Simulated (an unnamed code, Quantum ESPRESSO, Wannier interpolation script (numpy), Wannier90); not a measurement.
## AgAu: intrinsic spin Hall effect

Wanted: a Wannier model of AgAu with spin–orbit coupling and its spin Hall conductivity.

Main program and level: unnamed code; PBE, plane waves, spinors with spin–orbit coupling; Wannier interpolation.

**1. Set-up**

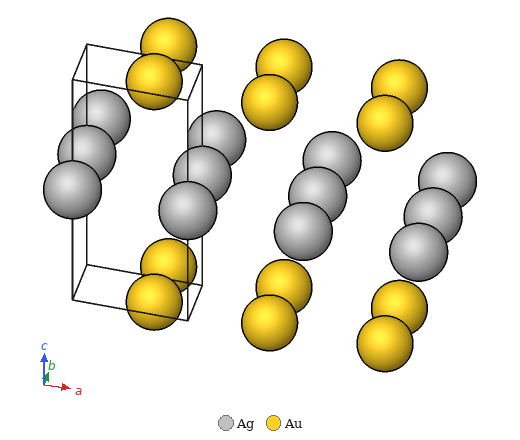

The cell as given, from a free direction (silver light grey, gold yellow). 3×2×1 cells are drawn. Some periodic images of atoms are drawn too.

The cell is taken from the Materials Project. The cell comes from a database of computed structures and need not be a phase that has been made.

**2. SCF on spinors**

Without spin–orbit coupling the spin Hall conductivity of a non-magnetic crystal vanishes, so the run uses two-component states. It also sets the energy scale for the windows of the Wannier step. A path through the zone is solved too, as a test for the model.

Input file input.yaml:

```yaml
crystal:
  lattice:
    - [2.9351665953, 0.0, 0.0]
    - [-1.4675832977, 2.5419288359, 0.0]
    - [0.0, 0.0, 4.69690505]
  atoms:
    - { symbol: Ag, position: [0.0, 0.0, 0.5] }
    - { symbol: Au, position: [0.66666667, 0.33333333, 0.0] }
kpoints:
  mp_grid: { grid: [8, 8, 5] }
  band_path:
    path:
      - [0.0, 0.0, 0.0]
      - [0.5, 0.0, 0.0]
      - [0.3333333333, 0.3333333333, 0.0]
      - [0.0, 0.0, 0.0]
      - [0.0, 0.0, 0.5]
      - [0.5, 0.0, 0.5]
    npoints: 15
scf:
  occupations: { method: fermi_dirac, width: 0.05 }
  n_extra_bands: 16
  max_iter: 120
hamiltonian:
  xc: pbe
magnetization:
  noncollinear: true
  spin_orbit: true
output:
  write_bands: true
  eigenvalues: true
checkpoint:
  write: ck
```

On the command line:

```sh
dft run input.yaml --threads 2 --pin off --max-ram 6144MiB --backend cpu --events-out ev --progress --plain --runs-dir out
```

Numbers of over 12 decimals in the logs are rounded to 6 here.

The log of the run:

```text
scf.n_extra_bands = 16 over 38 filled bands (N_el = 38.0): the run solves 54 bands
Engine: dft, aarch64-unknown-linux-gnu
Pseudopotentials: kind: paw_fr
Pseudopotential: Ag, paw_fr, valence charge 19, recommended cutoff 420 eV (normal), Ag.paw#standard-fr
Pseudopotential: Au, paw_fr, valence charge 19, recommended cutoff 420 eV (normal), Au.paw#standard-fr
Functional definition: PBE
  parameter kappa = 0.804
  parameter beta = 0.066725
  exchange = pbe_x(kappa = kappa, mu = beta*pi^2/3)
  correlation = pbe_c(beta = beta)
non-collinear run that drives no moment, with spin-orbit: no starting moment large enough to seed its density (crystal.atoms[].spin), no starting occupations that ask for one, no magnetisation constraint and no magnetic field, so the semilocal B_xc is pinned to zero
Crystal: 2 atoms, lattice volume = 35.044 Å³
Basis set: ecut = 420 eV, 687 PW (Γ)
Bands: 54, of which v1, the nominal top of the filled ones, is band 38 counted from 1 (37 counted from 0)
Symmetry: 12 space group operations + 12 with time reversal
Magnetic group: BNS 187.210 (UNI 1440), of the structure as read, at distance tolerance 3.3e-5 Å
k-points: 30 of 320 (time reversal used)
Projection manifold: j_resolved (fully-relativistic pseudo-atomic orbitals)
Non-local potential: Ag, projectors of the file, l = 0: 3, l = 1: 4, l = 2: 4, l = 3: 2
Non-local potential: Au, projectors of the file, l = 0: 3, l = 1: 4, l = 2: 4, l = 3: 2
PAW form: soft (Blöchl's): semilocal exchange-correlation on the pseudo side does not see the compensation charge
PAW one-centre angular grid: Ag, 590 points (default); XC on 96 Gauss nodes
PAW one-centre angular grid: Au, 590 points (default); XC on 64 Gauss nodes
Initial density: superposition of atomic densities (chi_scale 0.1, normalization cell, long waves kept (reshape's long-wave potential 0.01 eV rms))
Initial wavefunctions: pseudopotential atomic-orbital guess
Functional: x = pbe(κ = 0.804, μ = 0.219515), c = pbe(β = 0.066725)
SCF iter   1: F=—  HF=-20783.256196 eV  |F-HF|=—  |Δ(HF+E_count)|=         —  Δρ=1.65e-1  dr2=1.89e1  dr2_m=0.00e0 (ungated)  ethr=3.10e-3  |M|=0.00e0 ∫|m|=0.00e0 μB  |m|>n=0.0e0 m-floor=0.0e0 τ_xc=0.0e0  β_m=0.30  ⟨swp⟩=6.7  Hψ=7466  notcnv=0  defer=101
preconditioner: auto → Kerker (q_TF=auto, 2.765 Å⁻¹)  [metal: Δε(μ)=0.043 eV  Ē_g=14.781 eV  σ=0.050 eV  W_gap=0.21  n_scr=10 (ndim 8)  ℏωp=29.4 eV  f_vac=0.000  D(μ)=1.03/eV (n_scr^D=2)]
spin=Noncollinear: Kerker preconditioning applied to the charge; magnetization (m_x, m_y, m_z) channels mix plain (no charge-response kernel on spin).
SCF iter   2: F=—  HF=-20780.845705 eV  |F-HF|=—  |Δ(HF+E_count)|=    2.41e0  Δρ=8.27e-2  dr2=5.89e0  dr2_m=0.00e0 (ungated)  ethr=3.10e-3  |M|=0.00e0 ∫|m|=0.00e0 μB  |m|>n=0.0e0 m-floor=0.0e0 τ_xc=0.0e0  β_m=0.45  ⟨swp⟩=2.4  Hψ=2512  notcnv=0  defer=276
SCF iter   3: F=—  HF=-20779.821141 eV  |F-HF|=—  |Δ(HF+E_count)|=    1.02e0  Δρ=2.32e-2  dr2=4.17e-1  dr2_m=0.00e0 (ungated)  ethr=3.10e-3  |M|=0.00e0 ∫|m|=0.00e0 μB  |m|>n=0.0e0 m-floor=0.0e0 τ_xc=0.0e0  β_m=0.72  ⟨swp⟩=2.6  Hψ=2534  notcnv=0  defer=296
SCF iter   4: F=—  HF=-20779.733396 eV  |F-HF|=—  |Δ(HF+E_count)|=   8.77e-2  Δρ=6.46e-3  dr2=2.47e-2  dr2_m=0.00e0 (ungated)  ethr=1.10e-3  |M|=0.00e0 ∫|m|=0.00e0 μB  |m|>n=0.0e0 m-floor=0.0e0 τ_xc=0.0e0  β_m=0.81  ⟨swp⟩=2.3  Hψ=3232  notcnv=0  defer=298
SCF iter   5: F=—  HF=-20779.726927 eV  |F-HF|=—  |Δ(HF+E_count)|=   6.47e-3  Δρ=2.52e-3  dr2=6.11e-3  dr2_m=0.00e0 (ungated)  ethr=6.49e-5  |M|=0.00e0 ∫|m|=0.00e0 μB  |m|>n=0.0e0 m-floor=0.0e0 τ_xc=0.0e0  β_m=0.90  ⟨swp⟩=1.9  Hψ=1420  notcnv=0  defer=298
SCF iter   6: F=—  HF=-20779.725632 eV  |F-HF|=—  |Δ(HF+E_count)|=   1.30e-3  Δρ=1.00e-3  dr2=3.98e-4  dr2_m=0.00e0 (ungated)  ethr=1.61e-5  |M|=0.00e0 ∫|m|=0.00e0 μB  |m|>n=0.0e0 m-floor=0.0e0 τ_xc=0.0e0  β_m=0.95  ⟨swp⟩=2.5  Hψ=2272  notcnv=0  defer=298
SCF iter   7: F=—  HF=-20779.725574 eV  |F-HF|=—  |Δ(HF+E_count)|=   5.82e-5  Δρ=2.94e-4  dr2=2.66e-5  dr2_m=0.00e0 (ungated)  ethr=1.05e-6  |M|=0.00e0 ∫|m|=0.00e0 μB  |m|>n=0.0e0 m-floor=0.0e0 τ_xc=0.0e0  β_m=0.86  ⟨swp⟩=2.0  Hψ=1972  notcnv=0  defer=298
SCF iter   8: F=—  HF=-20779.725574 eV  |F-HF|=—  |Δ(HF+E_count)|=   5.35e-7  Δρ=8.05e-5  dr2=2.27e-6  dr2_m=0.00e0 (ungated)  ethr=7.00e-8  |M|=0.00e0 ∫|m|=0.00e0 μB  |m|>n=0.0e0 m-floor=0.0e0 τ_xc=0.0e0  β_m=0.93  ⟨swp⟩=2.0  Hψ=2376  notcnv=0  defer=298
SCF iter   9: F=—  HF=-20779.725574 eV  |F-HF|=—  |Δ(HF+E_count)|=   2.10e-7  Δρ=1.84e-5  dr2=1.67e-7  dr2_m=0.00e0 (ungated)  ethr=5.97e-9  |M|=0.00e0 ∫|m|=0.00e0 μB  |m|>n=0.0e0 m-floor=0.0e0 τ_xc=0.0e0  β_m=0.97  ⟨swp⟩=2.2  Hψ=1975  notcnv=0  defer=298
SCF iter  10: F=-20779.725574 eV  HF=-20779.725574 eV  |F-HF|=8.26e-10  |Δ(HF+E_count)|=   1.90e-8  Δρ=3.43e-6  dr2=3.94e-9  dr2_m=0.00e0 (ungated)  ethr=2.63e-10  |M|=0.00e0 ∫|m|=0.00e0 μB  |m|>n=0.0e0 m-floor=0.0e0 τ_xc=0.0e0  ⟨swp⟩=9.0  Hψ=6583  notcnv=0
SCF 1 converged in 10 iterations: F = -20779.725574 eV  dr2 = 3.94e-9
  greatest PAW one-centre occupation: 1.000 electrons in one spin orbital (limit 2), on the Ag atom at site 0 (counted from 0), in its partial waves of l = 0
NSCF: frozen V_eff on 76 k-points
SCF converged after 10 iterations
Magnetization: |M| = 0.0000 μB,  M = (+0.0000, +0.0000, +0.0000) μB
Absolute magnetization: 0.0000 μB (∫|m|)
  site 0: m = (+0.0000, +0.0000, +0.0000) μB, |m| = 0.0000 μB  (R = 1.19 Å)
  site 1: m = (+0.0000, +0.0000, +0.0000) μB, |m| = 0.0000 μB  (R = 1.19 Å)
Free energy (F): -20779.725574 eV
Harris-Foulkes:  -20779.725574 eV  (|F-HF|=8.26e-10)
Internal energy: -20779.720081 eV  (E = F + TS)
E sigma→0 (E₀):  -20779.722828 eV
Entropy (-TS):   -0.005494 eV (-2.747 meV/atom)
Fermi energy:    18.259364 eV
--- Per-component energies (eV) ---
  E_band       = -469.905422
  E_kinetic    = 1131.826526
  E_local      = -3974.837856  (includes V_loc(G=0)·N_el)
  E_nonlocal   = 139.181393
  E_hartree    = 1755.360179
  E_xc         = -413.202142
  E_vxc        = -510.560048  (∫ρ·V_xc dr)
  E_paw        = -13638.061363  (= ΣΔE_a)
  E_vpaw       = -766.239372  (= ΣTr[D̂ρ^β])
  E_aug_tail   = 0.001696  (compensation charges beyond the density's cutoff)
  E_ewald      = -5779.988513
  E_smearing   = -0.005494  (= −TS)
  E_closure    = -0.000000  (closes the sum)
  Σ components = -20779.725574   (vs F -20779.725574, Δ=0.00e0)
--- Band table (eV; the first three rows and the last of 30) ---
  k-point 0: bands = [... 34 lower, 15.5707, 15.5707, 16.1990, 16.1990, 17.8188, 17.8188, 21.8738, 21.8738, ... 12 higher]
  k-point 1: bands = [... 34 lower, 15.4997, 15.4997, 16.1069, 16.2139, 16.3390, 16.3390, 24.0130, 24.0130, ... 12 higher]
  k-point 2: bands = [... 34 lower, 15.2123, 15.2123, 15.6283, 15.6283, 16.0243, 16.1097, 27.6931, 27.6931, ... 12 higher]
  k-point 29: bands = [... 34 lower, 16.0256, 16.1358, 20.7617, 20.8512, 21.3483, 21.6091, 22.3568, 22.6390, ... 12 higher]
```

Wall time 13 s (2 threads of Arm Neoverse V2, shared host); peak memory 0.48 GiB; 26 s of CPU time.

Reading the cycles: dr2 is the Hartree energy of the density residual (eV), the measure of convergence; HF is the Harris–Foulkes estimate of the energy, which meets the free energy F at convergence.

This step gave:

```
Fermi energy : 18.26 eV
```

The run, held to time reversal, converged; its Fermi energy lies at 18.26 eV on this program's zero.

**3. The Wannier set**

The dense sums are done on a tight-binding model made from this coarse mesh. The frozen window covers the Fermi energy, where the model has to be best; the outer window reaches high to give the trial orbitals states to project on.

Trial orbitals: Ag 5s, Ag 5p, Ag 4d, Au 6s, Au 6p and Au 5d (36 spinor functions). The windows are counted from the Fermi energy of the run before: outer to 36.9 eV above it, frozen to 3.0 eV.

input.yaml, the sections that differ from step 2:

```yaml
kpoints:
  mp_grid: { grid: [8, 8, 5] }
checkpoint:
  read: ck
output:
  wannier:
    kmesh: [5, 5, 3]
    projections:
      - { species: Ag, l: s, shell: 5 }
      - { species: Ag, l: p, shell: 5 }
      - { species: Ag, l: d, shell: 4 }
      - { species: Au, l: s, shell: 6 }
      - { species: Au, l: p, shell: 6 }
      - { species: Au, l: d, shell: 5 }
    seedname: w
    disentanglement: { window: [9.44, 55.14], frozen_window: [9.44, 21.26] }
# crystal, scf, hamiltonian, magnetization: as in step 2
```

The log of the run:

```text
Ag: the file doesn't list 5p, so it is added from the neutral free atom; the dataset's partial waves leave at most 1.1e-2 of an orbital's norm unspanned inside its sphere
Au: the file doesn't list 6p, so it is added from the neutral free atom; the dataset's partial waves leave at most 1.8e-2 of an orbital's norm unspanned inside its sphere
[...]
Crystal: 2 atoms, lattice volume = 35.044 Å³
Basis set: ecut = 420 eV, 687 PW (Γ)
Bands: 54, of which v1, the nominal top of the filled ones, is band 38 counted from 1 (37 counted from 0)
[... 1 set-up line left out ...]
[...]
k-points: 30 of 320 (time reversal used)
Projection manifold: j_resolved (fully-relativistic pseudo-atomic orbitals)
[...]
Stability of the state it starts from, as read at its close in the noncollinear treatment: not read negative (Ritz values of 1 − χ₀K, real part plus size of imaginary part, from 0.94 to 1.2, by its mixing steps under the symmetry group of the SCF that read it)
[...]
iter 1 solved again at ethr=4.79e-6 eV; its pass at ethr=3.10e-3 eV (dr2=1.82e-3 eV) is discarded
SCF iter   1: F=—  HF=-20779.725587 eV  |F-HF|=—  |Δ(HF+E_count)|=         —  Δρ=4.05e-6  dr2=4.50e-9  dr2_m=0.00e0 (ungated)  ethr=4.79e-6  |M|=0.00e0 ∫|m|=0.00e0 μB  |m|>n=0.0e0 m-floor=0.0e0 τ_xc=0.0e0  β_m=0.30  ⟨swp⟩=3.2  Hψ=10478  notcnv=0
eigensolver tolerance schedule: the retry pair's looser diagonalisation over-reported the residual by 405003.01 of it (diagonalisation noise at an unbounded share of the residual, at the tolerance the schedule requests for it); recorded, not acted on — ethr = c·dr2/N_el stays at c = 1.0e-1
[...]
SCF iter   2: F=—  HF=-20779.725574 eV  |F-HF|=—  |Δ(HF+E_count)|=   1.27e-5  Δρ=1.96e-6  dr2=1.22e-9  dr2_m=0.00e0 (ungated)  ethr=1.18e-11  |M|=0.00e0 ∫|m|=0.00e0 μB  |m|>n=0.0e0 m-floor=0.0e0 τ_xc=0.0e0  β_m=0.42  ⟨swp⟩=7.1  Hψ=6784  notcnv=0
SCF iter   3: F=-20779.725574 eV  HF=-20779.725574 eV  |F-HF|=5.82e-11  |Δ(HF+E_count)|=  1.64e-10  Δρ=8.90e-7  dr2=2.20e-10  dr2_m=0.00e0 (ungated)  ethr=3.22e-12  |M|=0.00e0 ∫|m|=0.00e0 μB  |m|>n=0.0e0 m-floor=0.0e0 τ_xc=0.0e0  ⟨swp⟩=1.0  Hψ=3371  notcnv=0
SCF 1 converged in 3 iterations: F = -20779.725574 eV  dr2 = 2.20e-10
[...]
NSCF: frozen V_eff on 14 k-points
the Wannier pass solved 14 of the 75 points of its mesh, and has the states at the others by symmetry: states obtained by the crystal's operations at points that were solved too leave a residual of 4.29e-13 eV (read by the count's bands and the next), within 8.33e-6 eV
[...]
SCF converged after 3 iterations
Magnetization: |M| = 0.0000 μB,  M = (+0.0000, +0.0000, +0.0000) μB
Absolute magnetization: 0.0000 μB (∫|m|)
  site 0: m = (+0.0000, +0.0000, +0.0000) μB, |m| = 0.0000 μB  (R = 1.19 Å)
  site 1: m = (+0.0000, +0.0000, +0.0000) μB, |m| = 0.0000 μB  (R = 1.19 Å)
Free energy (F): -20779.725574 eV
[...]
Internal energy: -20779.720081 eV  (E = F + TS)
E sigma→0 (E₀):  -20779.722828 eV
Entropy (-TS):   -0.005494 eV (-2.747 meV/atom)
Fermi energy:    18.259359 eV
[...]
--- Band table (eV; the first three rows and the last of 30) ---
  k-point 0: bands = [... 34 lower, 15.5707, 15.5707, 16.1990, 16.1990, 17.8188, 17.8188, 21.8738, 21.8738, ... 12 higher]
  k-point 1: bands = [... 34 lower, 15.4997, 15.4997, 16.1069, 16.2138, 16.3390, 16.3390, 24.0130, 24.0130, ... 12 higher]
  k-point 2: bands = [... 34 lower, 15.2123, 15.2123, 15.6283, 15.6283, 16.0242, 16.1097, 27.6931, 27.6931, ... 12 higher]
  k-point 29: bands = [... 34 lower, 16.0256, 16.1358, 20.7617, 20.8512, 21.3483, 21.6091, 22.3568, 22.6390, ... 12 higher]
```

It took 27 s on 2 threads; peak memory 0.74 GiB; 52 s of CPU time.

The run wrote the overlaps, projections and energies for the next step.

**4. Sums over the zone**

The spin Berry curvature peaks sharply where spin–orbit coupling splits states near the Fermi energy, so the sum is repeated on finer meshes, and a temperature smooths the occupation step.

A script picks the subspace from the projections, lowers the spread by a short descent, and takes spin and orbital operators from the orthonormalised projections. Pairs of states closer than 0.02 eV are damped in the spin and orbital sums (the key broadening serves the optics alone). Meshes are rounded to multiples of the Wannier mesh, and the results are averaged over the point group, which imposes its zeros and equalities. The tops of the windows are set anew from the energies on the Wannier mesh. 

Input file berry.in:

```
seed = w
model = projections
fermi_energy = 18.25936
temperature = 300
threads = 2
electrons = 22
meshes = 25 25 15  55 55 33  80 80 48
reduce_mesh = true
outer_window = 9.44 54.37
frozen_window = 9.44 21.26
subspace_iterations = 15
spread_steps = 150
start = atomic
broadening = 0.05
plane = -0.5 -0.5 -0.0  1 0 0  0 1 0
plane_points = 61
node_window = 0.2
node_mesh = 14
bands_file = bands.tsv
path = 0 0 0  0.5 -0 0  0.33333333 0.33333333 0  0 0 0  0 0 0.5  0.5 -0 0.5
check_window = 1.5
```

On the command line:

```sh
python berry.py berry.in
```

The log of the run:

```text
Wannier interpolation of Berry-phase quantities

 bands 86, functions 36, k-points 75 (5 5 3), neighbours 8
 states in the outer window: 64 to 68; frozen: 22 to 24
 subspace: Omega_I = 27.0468 A^2 after 15 iterations; least singular value of the projections 9.06e-02; spread descent 150 steps; share on the trial orbitals 0.9913
 total spread 34.8752 A^2
   n      centre (A)                     spread (A^2)
   1    0.2363   -0.4925    2.6363     1.0360
   2   -0.2480   -0.4966    2.1140     1.0231
   3    0.0964   -0.3453    1.9091     1.0302
   4   -0.0588   -0.3215    2.7886     1.0152
   5   -0.6490   -0.2884    2.4496     1.0931
   6    0.6447   -0.3052    2.2355     1.0918
[...]
sums are averaged over 24 operations of the point group (12 with time reversal)
 Fermi level of the model for 22 electrons at 300 K: 18.2873 eV (+28 meV from the typed one)

 bands on the path within 1.5 eV of the Fermi level: miss against the run's own, r.m.s. 56.1 meV, largest 164 meV (193 levels)
 model ready after 24 s

 anomalous Hall conductivity at the Fermi level (S/cm)
   mesh            T = 0: yz          zx          xy    |  T: yz          zx          xy       seconds   points summed
   25   25   15          0.0         0.0         0.0  |         0.0         0.0         0.0      12.1      9375
   55   55   33          0.0         0.0         0.0  |         0.0         0.0         0.0       9.5      7200
   80   80   48          0.0         0.0         0.0  |         0.0         0.0         0.0      26.4     20250
 mesh 25 25 15: spin Hall z:xy x:yz y:zx     276.4     415.5     211.3; orbital    -962.9    -980.5    -916.0; Nernst   0.000   0.000   0.000
 mesh 55 55 33: spin Hall z:xy x:yz y:zx     281.1     536.3     244.4; orbital    -956.4    -941.6    -913.2; Nernst   0.000   0.000   0.000
 mesh 80 80 48: spin Hall z:xy x:yz y:zx     272.2     508.6     263.9; orbital    -958.0    -952.9    -910.5; Nernst   0.000   0.000   0.000
 largest part removed by the averaging on the shifted mesh 25 25 15 (noise of model and mesh): ahc 2, shc 99, ohc 8

 at the Fermi level, T = 300 K: states below 21.999, density of states 0.606 /eV a cell
[...]
plasma energies xx yy zz (eV):    8.429    8.429    8.000
[...]
spin Hall conductivity ((hbar/e) S/cm); rows current, columns field
   x         0.0        0.0        0.0
             0.0        0.0      508.6
             0.0     -263.9        0.0
   y         0.0        0.0     -508.6
             0.0        0.0        0.0
           263.9        0.0        0.0
   z         0.0      272.2        0.0
          -272.2        0.0        0.0
             0.0        0.0        0.0
 orbital (atom-centred) Hall conductivity ((hbar/e) S/cm); rows current, columns field
   x         0.0        0.0        0.0
             0.0        0.0     -952.9
             0.0      910.5        0.0
   y         0.0        0.0      952.9
             0.0        0.0        0.0
          -910.5        0.0        0.0
   z         0.0     -958.0        0.0
           958.0        0.0        0.0
             0.0        0.0        0.0
[...]
curvature map on 61 x 61 points: largest |Omega| x y z (A^2)        4.0        3.5        3.1

 touching points of neighbouring bands within 0.2 eV: 1 found (2 s; the search isn't exhaustive)
    k (fractional)              lower band  E-EF (eV)  Chern number
   0.1269  -0.4204  -0.4928       23      -0.187 line or unresolved

 done after 78 s
```

It took 79 s on 2 threads; peak memory 0.41 GiB; 2.2 min of CPU time.

The model misses the run's bands near the Fermi energy by more than 50 meV r.m.s. or 400 meV, so its sums are not taken as properties.

Numbers from this step:

```yaml
least_singular_value_of_the_projections: 0.09060
miss_along_the_path_near_the_fermi_energy_r_m_s: 0.05609 eV
miss_along_the_path_near_the_fermi_energy_largest: 0.1638 eV
```

**5. Results**

- Hall conductivities: none obtained

**Reading.** No Hall value is taken from this chain: the model missed its limits, as told above.

[Logs and program files are shortened in this print: banners, set-up blocks, solver, clock and traceback lines can be left out without a mark of their own.]

[Logs are printed without paths, hosts, clocks, repeated set-up lines and the standing remarks that a program may print on its own settings, such as how far it seeks lower states.]

[Hosts, paths, dates, database ids (printed as entryN), source tags and the programs' standing remarks are cut or masked in the printed files.]

[Where a cell is said to come from a database of computed structures, the database is the Materials Project.]

[Lattice constants of own cells that a recipe calls measured were typed without a cited source.]

[This study's Quantum ESPRESSO runs used version 7.5.]
